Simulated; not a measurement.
# How far exchange reaches in KMnF₃

KMnF₃ (space group Pm3̄m, No. 221), with a = 4.189 Å. The couplings belong to the antiferromagnetic state, computed with PBE+U (a plane-wave cutoff of 420 eV and 3 × 6 × 6 k-points for the magnetic cell of 10 atoms), with U = 4 eV on Mn d; the moments are 4.20 μB on Mn, counted near the atoms alone. They come from small turns of the moments, whose directions were held while everything else could respond. J is defined by E = −Σ J(ij) e(i)·e(j), with unit vectors along the moments and each pair counted twice, so positive values favour parallel moments.

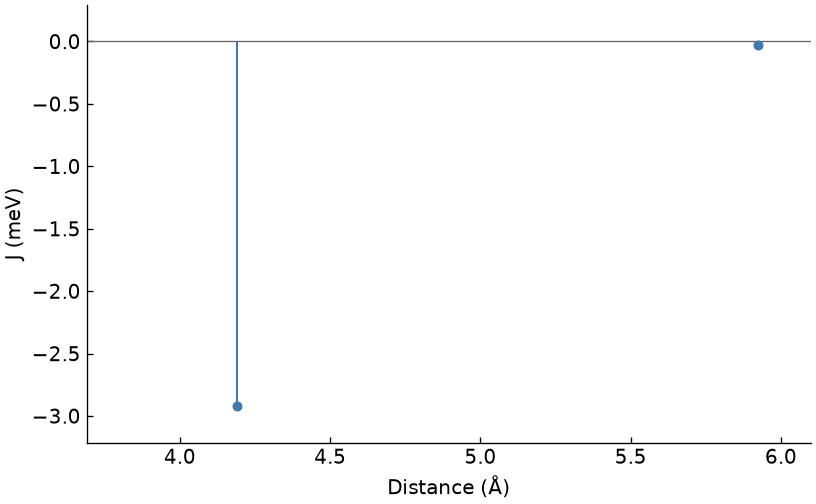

Pairs Mn–Mn at 4.19 Å (6 neighbours) have the strongest coupling: −2.92 meV, which favours antiparallel moments. No pair farther apart than 4.19 Å has more than a tenth of the largest coupling (pairs were taken out to 11.9 Å). As a check, the couplings were set against total energies of other collinear orders: the costliest of the three lies 31.8 meV a magnetic atom above this state in self-consistent runs, and 35.1 meV by the couplings. In experiment too, the crystal is an antiferromagnet.

What the underlying runs cost (PBE+U, spin-polarised, KMnF3, cutoff 420 eV), all on 4 threads of AMD EPYC 9R05 (Zen 5), shared host:

| run | atoms | k-mesh | wall time |
| --- | --- | --- | --- |
| SCF | 5 | 6×6×6 | 1.4 s |
| SCF | 10 | 6×3×6 | 1.9 s |
| SCF | 10 | 6×6×3 | 1.6 s |
| SCF, exchange couplings and bands, from a saved state | 10 | 3×6×6 | 53 s |

Each time is that of one step. Some steps read the files of earlier runs, which need not all be listed here.
